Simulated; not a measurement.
# The crystal structure of BaNa₂

BaNa₂, hexagonal, space group P6₃/mmc (No. 194), a = 7.398 Å and c = 11.915 Å. Cell and atoms were relaxed with r²SCAN.

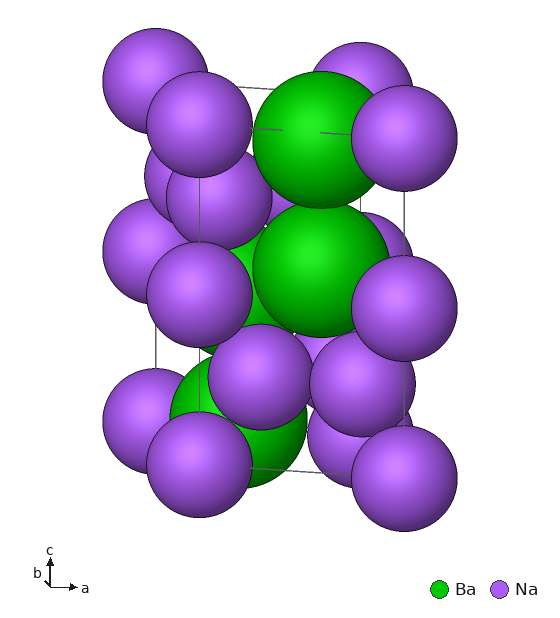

Balls are drawn so that nearest neighbours touch.

Each Ba has twelve Na and four Ba neighbours, twelve at 4.26–4.33 Å and four at 4.51 Å. Each Na has six Na and six Ba neighbours, 3.66–4.33 Å away, at the corners of a distorted icosahedron.

The conventional cell holds 4 formula units in 564.7 Å³, which makes a density of 2.16 g/cm³. Whether BaNa₂ takes this structure at room conditions isn't tested here.

The run (cell relaxation, r2SCAN, BaNa2, 12 atoms, k-mesh 6×6×4, cutoff 500 eV) took 47 s on 4 threads of Intel Xeon 6975P-C (Granite Rapids), shared host.
